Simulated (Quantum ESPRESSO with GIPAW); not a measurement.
# AlH₃O₃: which site gives which ¹H line

AlH₃O₃ in the triclinic space group P1. Shieldings were computed by the GIPAW method with PBEsol in Quantum ESPRESSO, after the atoms had been relaxed in the given cell. Shifts (zero: tetramethylsilane) follow from the shieldings by a line fitted to 11 measured values of other solids, which scatter about it by 0.6 ppm. The spectrum is drawn from the tensors for spinning at 50 kHz in 18.8 T, with lines 0.50 ppm wide; couplings between nuclei are left out.

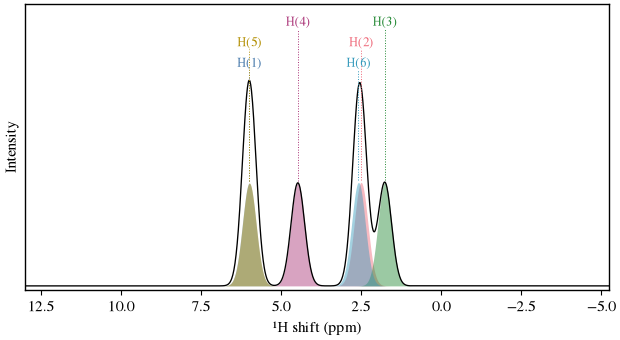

| site | neighbours | atoms in the computed cell | shift (ppm) |
| --- | --- | --- | --- |
| H(1) | one O at 1.00 Å, with a hydrogen bond to O at 1.77 Å | 1 | 5.99 |
| H(5) | one O at 1.00 Å, with a hydrogen bond to O at 1.77 Å | 1 | 5.99 |
| H(4) | one O at 0.99 Å, with a hydrogen bond to O at 1.89 Å | 1 | 4.47 |
| H(6) | one O at 0.98 Å, with a hydrogen bond to O at 2.18 Å | 1 | 2.58 |
| H(2) | one O at 0.98 Å, with a hydrogen bond to O at 2.26 Å | 1 | 2.50 |
| H(3) | one O at 0.98 Å, with a hydrogen bond to O at 2.24 Å | 1 | 1.76 |

Each line's area counts the atoms of its site. The scale runs to the left, so the line farthest to the right belongs to the most shielded site, H(3). H(1) and H(5) lie 0.00 ppm apart, less than the width of the lines, and run into one. NMR of AlH₃O₃ has been measured on another structure (P2₁/c).

Wall times in the study that this comes from, which may hold more runs than are used here (PBEsol, AlH3O3, 14 atoms, k-mesh 4×4×4, cutoff 55 Ry), all on 4 MPI ranks of Arm Neoverse V2, shared host:

| program | run | wall time |
| --- | --- | --- |
| Quantum ESPRESSO's pw.x | SCF | 80 s |
| Quantum ESPRESSO's gipaw.x | NMR shieldings | 10 min |

Each time is that of one step. Some steps read the files of earlier runs, which need not all be listed here.

[This study's Quantum ESPRESSO runs used a patched development version (8.0dev).]
